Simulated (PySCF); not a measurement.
# From one method to the next for B2 (triplet), part 3 of 3

PySCF 2.14.0; each run moves one setting of the base script, with the edits that it forces. The steps go on from the part before.

## (6) MP2 (UHF)

Edit 4 changes step after the SCF: stability → mp2; SCF type: UKS → UHF; functional: pbe → none (Hartree–Fock); frozen orbitals: none → 2.

Input file input.py:

```python
from pyscf import gto, scf, mp

mol = gto.M(
    atom='B 0 0 0; B 0 0 1.467',
    basis='def2-svp',
    charge=0,
    spin=2,
    verbose=4,
)
mf = scf.UHF(mol)
mf.kernel()
mp.MP2(mf, frozen=2).kernel()
mf.dip_moment()
print('orbital energies (hartree):', [e[max(0, n-3):n+3].round(4) for e, n in zip(mf.mo_energy, mol.nelec)])
```

The run is started by

```console
$ OMP_NUM_THREADS=1 python input.py
```

The program printed:

```text
PySCF version 2.14.0

[INPUT] verbose = 4
[INPUT] num. atoms = 2
[INPUT] num. electrons = 10
[INPUT] charge = 0
[INPUT] spin (= nelec alpha-beta = 2S) = 2
[INPUT] symmetry False subgroup None
[INPUT] Mole.unit = angstrom
[INPUT] Symbol           X                Y                Z      unit          X                Y                Z       unit  Magmom
[INPUT]  1 B      0.000000000000   0.000000000000   0.000000000000 AA    0.000000000000   0.000000000000   0.000000000000 Bohr   0.0
[INPUT]  2 B      0.000000000000   0.000000000000   1.467000000000 AA    0.000000000000   0.000000000000   2.772228224737 Bohr   0.0

nuclear repulsion = 9.01801654601227
number of shells = 12
number of NR pGTOs = 48
number of NR cGTOs = 28
basis = def2-svp
ecp = {}

******** <class 'pyscf.scf.uhf.UHF'> ********
method = UHF
initial guess = minao
damping factor = 0
level_shift factor = 0
DIIS = <class 'pyscf.scf.diis.CDIIS'>
diis_start_cycle = 1
diis_space = 8
diis_damp = 0
SCF conv_tol = 1e-09
SCF conv_tol_grad = None
SCF max_cycles = 50
direct_scf = True
direct_scf_tol = 1e-13
number electrons alpha = 6  beta = 4
Set gradient conv threshold to 3.16228e-05
init E= -49.1903953300322
[... the frontier-level lines of each cycle are left out ...]

cycle= 1 E= -48.9868703073651  delta_E= 0.204  |g|= 0.146  |ddm|= 1.17
cycle= 2 E= -49.0135092955066  delta_E= -0.0266  |g|= 0.0423  |ddm|= 0.328
cycle= 3 E= -49.0156458409207  delta_E= -0.00214  |g|= 0.0151  |ddm|= 0.161
cycle= 4 E= -49.0161111333288  delta_E= -0.000465  |g|= 0.0033  |ddm|= 0.114
cycle= 5 E= -49.0161410623815  delta_E= -2.99e-05  |g|= 0.00168  |ddm|= 0.025
cycle= 6 E= -49.0161523468332  delta_E= -1.13e-05  |g|= 0.000673  |ddm|= 0.00796
cycle= 7 E= -49.0161543034774  delta_E= -1.96e-06  |g|= 9.47e-05  |ddm|= 0.00572
cycle= 8 E= -49.0161543333365  delta_E= -2.99e-08  |g|= 2e-05  |ddm|= 0.0006
cycle= 9 E= -49.0161543345126  delta_E= -1.18e-09  |g|= 3.19e-06  |ddm|= 0.000229
cycle= 10 E= -49.0161543345329  delta_E= -2.03e-11  |g|= 5.34e-07  |ddm|= 1.52e-05
Extra cycle  E= -49.0161543345333  delta_E= -4.33e-13  |g|= 2.18e-07  |ddm|= 1.03e-06
converged SCF energy = -49.0161543345333  <S^2> = 2.0112233  2S+1 = 3.0074729

******** <class 'pyscf.mp.ump2.UMP2'> ********
nocc = (np.int64(4), np.int64(2)), nmo = (26, 26)
frozen orbitals 2
E(UMP2) = -49.1608193880795  E_corr = -0.144665053546218
E(SCS-UMP2) = -49.1599347832702  E_corr = -0.143780448736853
E_corr(same-spin) = -0.034404940983009
E_corr(oppo-spin) = -0.110260112563209
Dipole moment(X, Y, Z, Debye):  0.00000,  0.00000,  0.00000
orbital energies (hartree): [array([-0.3864, -0.3864, -0.3736, -0.0475,  0.1095,  0.1095]), array([-7.6845, -0.6535, -0.3122, -0.0351,  0.0215,  0.0215])]
```

It took 0.77 s on 1 thread of Arm Neoverse V1, shared host.

Outcome: E(SCF) = -49.016154 Eh, 10 cycles, E(MP2) − E(SCF) = -0.14467 Eh, ⟨S²⟩ = 2.011, μ = 0.00 D (of the SCF density).

## (7) B3lyp5

Edit 5 changes functional: pbe → b3lyp5.

Input file input.py:

```python
from pyscf import gto, dft

mol = gto.M(
    atom='B 0 0 0; B 0 0 1.467',
    basis='def2-svp',
    charge=0,
    spin=2,
    verbose=4,
)
mf = dft.UKS(mol, xc='b3lyp5')
mf.kernel()
mf.stability(internal=True, external=True)
mf.dip_moment()
print('orbital energies (hartree):', [e[max(0, n-3):n+3].round(4) for e, n in zip(mf.mo_energy, mol.nelec)])
```

The run is started by

```console
$ OMP_NUM_THREADS=1 python input.py
```

The program printed:

```text
PySCF version 2.14.0

[INPUT] verbose = 4
[INPUT] num. atoms = 2
[INPUT] num. electrons = 10
[INPUT] charge = 0
[INPUT] spin (= nelec alpha-beta = 2S) = 2
[INPUT] symmetry False subgroup None
[INPUT] Mole.unit = angstrom
[INPUT] Symbol           X                Y                Z      unit          X                Y                Z       unit  Magmom
[INPUT]  1 B      0.000000000000   0.000000000000   0.000000000000 AA    0.000000000000   0.000000000000   0.000000000000 Bohr   0.0
[INPUT]  2 B      0.000000000000   0.000000000000   1.467000000000 AA    0.000000000000   0.000000000000   2.772228224737 Bohr   0.0

nuclear repulsion = 9.01801654601227
number of shells = 12
number of NR pGTOs = 48
number of NR cGTOs = 28
basis = def2-svp
ecp = {}

******** <class 'pyscf.dft.uks.UKS'> ********
method = UKS
initial guess = minao
damping factor = 0
level_shift factor = 0
DIIS = <class 'pyscf.scf.diis.CDIIS'>
diis_start_cycle = 1
diis_space = 8
diis_damp = 0
SCF conv_tol = 1e-09
SCF conv_tol_grad = None
SCF max_cycles = 50
direct_scf = True
direct_scf_tol = 1e-13
number electrons alpha = 6  beta = 4
XC library pyscf.dft.libxc version 7.0.0
    S. Lehtola, C. Steigemann, M. J.T. Oliveira, and M. A.L. Marques.,  SoftwareX 7, 1–5 (2018)
XC functionals = b3lyp5
    P. A. M. Dirac.,  Math. Proc. Cambridge Philos. Soc. 26, 376 (1930)
    F. Bloch.,  Z. Phys. 57, 545 (1929)
    A. D. Becke.,  Phys. Rev. A 38, 3098 (1988)
    C. Lee, W. Yang, and R. G. Parr.,  Phys. Rev. B 37, 785 (1988)
    B. Miehlich, A. Savin, H. Stoll, and H. Preuss.,  Chem. Phys. Lett. 157, 200 (1989)
    S. H. Vosko, L. Wilk, and M. Nusair.,  Can. J. Phys. 58, 1200 (1980)
radial grids:
    Treutler-Ahlrichs [JCP 102, 346 (1995); DOI:10.1063/1.469408] (M4) radial grids

becke partition: Becke, JCP 88, 2547 (1988); DOI:10.1063/1.454033
pruning grids: <function nwchem_prune>
grids dens level: 3
symmetrized grids: False
atomic radii adjust function: <function treutler_atomic_radii_adjust>
small_rho_cutoff = 0
Set gradient conv threshold to 3.16228e-05
tot grids = 28096
init E= -49.4798625882622
[... the frontier-level lines of each cycle are left out ...]

cycle= 1 E= -49.3156062457688  delta_E= 0.164  |g|= 0.0506  |ddm|= 1.21
cycle= 2 E= -49.3183976645917  delta_E= -0.00279  |g|= 0.00954  |ddm|= 0.273
cycle= 3 E= -49.3185113379196  delta_E= -0.000114  |g|= 0.00346  |ddm|= 0.0624
cycle= 4 E= -49.3185256178809  delta_E= -1.43e-05  |g|= 0.00122  |ddm|= 0.0145
cycle= 5 E= -49.3185271964996  delta_E= -1.58e-06  |g|= 0.000163  |ddm|= 0.00464
cycle= 6 E= -49.3185272762714  delta_E= -7.98e-08  |g|= 3e-05  |ddm|= 0.00081
cycle= 7 E= -49.3185272786566  delta_E= -2.39e-09  |g|= 1.13e-06  |ddm|= 0.000208
cycle= 8 E= -49.3185272786588  delta_E= -2.26e-12  |g|= 7.56e-08  |ddm|= 1.63e-05
Extra cycle  E= -49.3185272786588  delta_E= -3.55e-14  |g|= 2.56e-08  |ddm|= 5.66e-07
converged SCF energy = -49.3185272786588  <S^2> = 2.0040718  2S+1 = 3.0027133
uhf_internal: lowest eigs of H = [-0.12426333  0.02909214  0.02910689]
<class 'pyscf.dft.uks.UKS'> wavefunction has an internal instability
uhf_real2complex: lowest eigs of H = [0.02836707 0.02838711 0.05099111]
<class 'pyscf.dft.uks.UKS'> wavefunction is stable in the real -> complex stability analysis
uhf_external: lowest eigs of H = [-0.10679734 -0.04145353 -0.00918693]
<class 'pyscf.dft.uks.UKS'> wavefunction has an UHF/UKS -> GHF/GKS instability
Dipole moment(X, Y, Z, Debye):  0.00000, -0.00000,  0.00000
orbital energies (hartree): [array([-0.2829, -0.2649, -0.2649, -0.1687, -0.0054, -0.0054]), array([-6.821 , -0.5037, -0.252 , -0.1562, -0.1404, -0.1404])]
```

Run time: 3.8 s. Hardware: 1 thread of Arm Neoverse V1, shared host.

Result: E(SCF) = -49.318527 Eh, 8 cycles, ⟨S²⟩ = 2.004, μ = 0.00 D, internal unstable; real -> complex stable; UHF/UKS -> GHF/GKS unstable.

## (8) Side by side

The summary covers parts 1 to 3.

```csv
run,E(SCF) (hartree),from base (eV),cycles,"gap, α spin (eV)",after the SCF
base,-49.274127,0,7,1.20,"unstable: internal, UHF/UKS -> GHF/GKS"
pbe0,-49.272427,not comparable,8,3.19,"unstable: internal, UHF/UKS -> GHF/GKS"
CISD (UHF),-49.016154,not comparable,10,8.87,CISD correlation -4.577 eV
geometry optimisation,-49.274127,0.0000,7,1.20,"bond 1.633 Å, -0.382 eV"
MP2 (UHF),-49.016154,not comparable,10,8.87,"MP2 correlation -3.937 eV, core frozen"
b3lyp5,-49.318527,not comparable,8,2.62,"unstable: internal, UHF/UKS -> GHF/GKS"
```

SCF columns refer to the geometry typed in the script.

Wall time on 1 thread of Arm Neoverse V1, shared host, start-up included: base 3.1 s; pbe0 3.6 s; CISD (UHF) 0.98 s; geometry optimisation 4.5 s; MP2 (UHF) 0.77 s; b3lyp5 3.8 s.

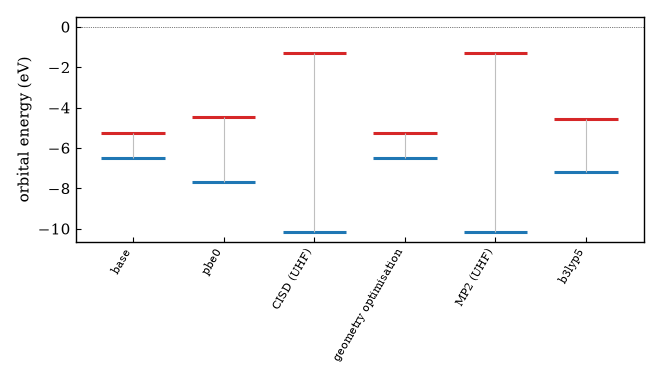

Frontier levels by run: filled blue, empty red. Open-shell runs show the α spin alone.

What this shows: The α-spin gap between the frontier levels is 1.2 eV with pbe (0 % exact exchange) and 3.2 eV with pbe0 (25 %): exact exchange opens it. A lower total energy from another functional means nothing by itself.
